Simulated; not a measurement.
# TcB (P6_3/mmc): convergence test of the plane-wave cutoff from a Python script

How high a cutoff does TcB (P6_3/mmc) need? Aim: a convergence test of the plane-wave cutoff, for TcB (P6_3/mmc), run from a script.

Program: an electronic-structure code, driven from Python. Level of theory: DFT r2SCAN, plane waves, PAW. These are calculated values, not measurements.

## (1) The system

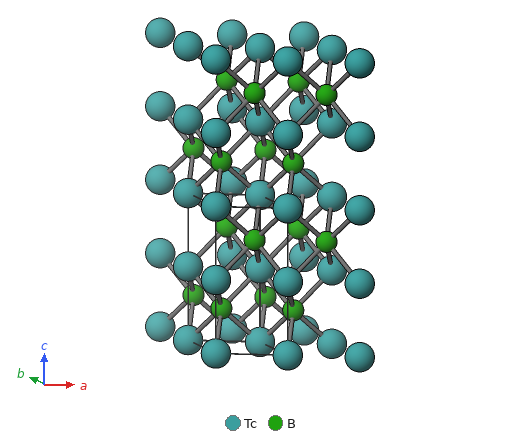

The structure that the script starts from, seen slightly off an axis (technetium teal, boron green). 2×2×2 cells are drawn. Atoms on cell faces are repeated.

No structure file is read: the coordinates are typed or built in the script.

## (2) The code

Input file tcb.py:

```python
'''Convergence of TcB with the plane-wave cutoff.'''

import warnings

import dft as az
import matplotlib.pyplot as plt

warnings.simplefilter('ignore', az.DeckWarning)

lattice = az.Lattice.of(
    [2.87543193, 0.0, 0.0],
    [-1.43771597, 2.4901971, 0.0],
    [0.0, 0.0, 5.945857],
)
sites = [
    ('Tc', [0.0, 0.0, 0.0]),
    ('Tc', [0.0, 0.0, 0.5]),
    ('B', [2 / 3, 1 / 3, 0.75]),
    ('B', [1 / 3, 2 / 3, 0.25]),
]
tcb = az.Crystal(lattice=lattice)
for symbol, position in sites:
    tcb = tcb.atom(symbol, position)

calc = tcb.calculation()
calc = calc.functional(az.Functional.R2SCAN)
calc = calc.kpoints(9, 9, 4)
calc = calc.occupations('cold').stress()

rows = []
for value in [350, 450, 550, 650, 750]:
    r = calc.basis(value).run().report
    rows.append((value, r['free_energy_ev'] / len(r['lattice']['sites']), r['n_iterations'], sum(r['stress_gpa'][i][i] for i in range(3)) / 3, r['n_pw']))

print(' cutoff (eV)   F/atom (eV)    iterations       P (GPa)   plane waves')
for row in rows:
    print(f'{str(row[0]):>12s}  {row[1]:12.5f}  {row[2]:12d}  {row[3]:12.3f}  {row[4]:12d}')

# the last row is the reference
for row in rows[:-1]:
    shift = 1000 * (row[1] - rows[-1][1])
    print(f'{row[0]}: {shift:+.2f} meV/atom' + ('  (within 5 meV)' if abs(shift) < 5 else ''))
plt.figure(figsize=(4.5, 3))
plt.plot([str(row[0]) for row in rows], [1000 * (row[1] - rows[-1][1]) for row in rows], 'o-')
plt.xlabel('cutoff (eV)')
plt.ylabel('F - F(last) (meV/atom)')
plt.tight_layout()
plt.savefig('ecut.png', dpi=100)
```

## (3) What the engine is handed

The package turns the script's settings into the engine's input (first run):

```yaml
crystal:
  lattice:
    - [2.87543193, 0.0, 0.0]
    - [-1.43771597, 2.4901971, 0.0]
    - [0.0, 0.0, 5.945857]
  atoms:
    - { symbol: Tc, position: [0.0, 0.0, 0.0] }
    - { symbol: Tc, position: [0.0, 0.0, 0.5] }
    - { symbol: B, position: [0.6666666666666666, 0.3333333333333333, 0.75] }
    - { symbol: B, position: [0.3333333333333333, 0.6666666666666666, 0.25] }
basis:
  ecutwfc: 350.0
kpoints:
  mp_grid:
    grid: [9, 9, 4]
hamiltonian:
  xc: r2scan
scf:
  occupations:
    method: cold
output:
  stress: true
```

## (4) Running it

Launch:

```sh
$ python tcb.py
```

The program printed:

```text
 cutoff (eV)   F/atom (eV)    iterations       P (GPa)   plane waves
         350   -2783.17222             8        -4.249           637
         450   -2783.31200             8        -4.402           921
         550   -2783.31458             8        -4.367          1283
         650   -2783.31548             8        -4.364          1567
         750   -2783.31583             8        -4.369          2007
350: +143.61 meV/atom
450: +3.83 meV/atom  (within 5 meV)
550: +1.25 meV/atom  (within 5 meV)
650: +0.36 meV/atom  (within 5 meV)
```

Wall time 31 s (1 thread of Arm Neoverse V2, shared host); peak memory 0.63 GiB.

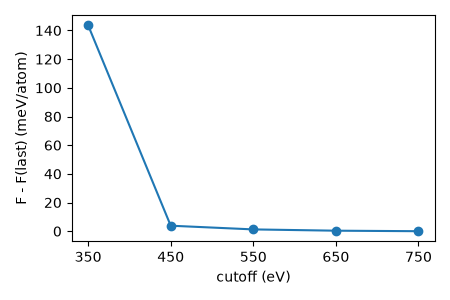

ecut.png, as the script drew it.

## (5) Inputs of later runs

The engine's inputs for some of the other runs:

Run 3, against run 1:

```diff
@@ -12 +12 @@
-  ecutwfc: 350.0
+  ecutwfc: 550.0
```

Run 4, against run 1:

```diff
@@ -12 +12 @@
-  ecutwfc: 350.0
+  ecutwfc: 650.0
```

Run 5, against run 1:

```diff
@@ -12 +12 @@
-  ecutwfc: 350.0
+  ecutwfc: 750.0
```

## (6) The runs side by side

From the records of these 5 runs:

| run | cutoff (eV) | energy from run 5 (meV/atom) | pressure (GPa) | SCF cycles | CPU time (s) |
| --- | --- | --- | --- | --- | --- |
| 1 | 350 | 143.61 | -4.25 | 8 | 3.3 |
| 2 | 450 | 3.83 | -4.40 | 8 | 4.6 |
| 3 | 550 | 1.25 | -4.37 | 8 | 5.4 |
| 4 | 650 | 0.36 | -4.36 | 8 | 7.3 |
| 5 | 750 | 0.00 | -4.37 | 8 | 9.3 |

Energies are free energies F = E - TS of the smeared occupations. 

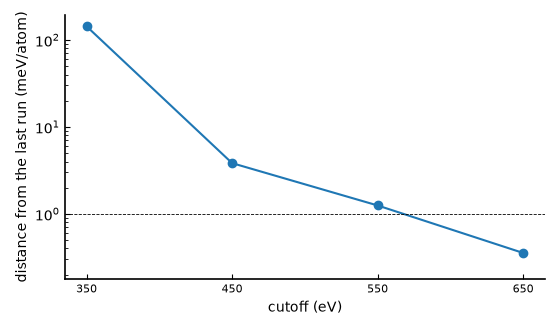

How far each run lies from the last one; the dashed line marks 1 meV/atom.

## (7) What came out

| quantity | value |
| --- | --- |
| runs compared | 5 |
| last run but one, from the last | +0.36 meV/atom |
| within 5 meV/atom of the last run from | 450 |

Runs 1, 2: each has a cutoff under the recommended one; the sweep itself shows how far that matters. From 450 eV on it stays within 5 meV an atom of the value at 750 eV; the first row (350 eV) is off by 143.6 meV and the last but one by 0.36 meV. The energy falls steadily, as expected when plane waves are added. The pressure moves from -4.25 to -4.37 GPa (the program's stress holds a Pulay correction, so it settles early). The last run costs about 2.8 times the first. Caveats:
- No spin polarisation was allowed.
- The mesh is modest for a metal, so energies can be off by several to tens of meV an atom and pressures by half a GPa or more; differences at equal mesh fare better.
- Pressure is positive in compression.
- The structure comes from a database of computed cells and needn't be a stable or known phase.
- Shifts are counted from the last row, which is itself no proven limit.
- The script silences the warnings on its input, which a real study should read.
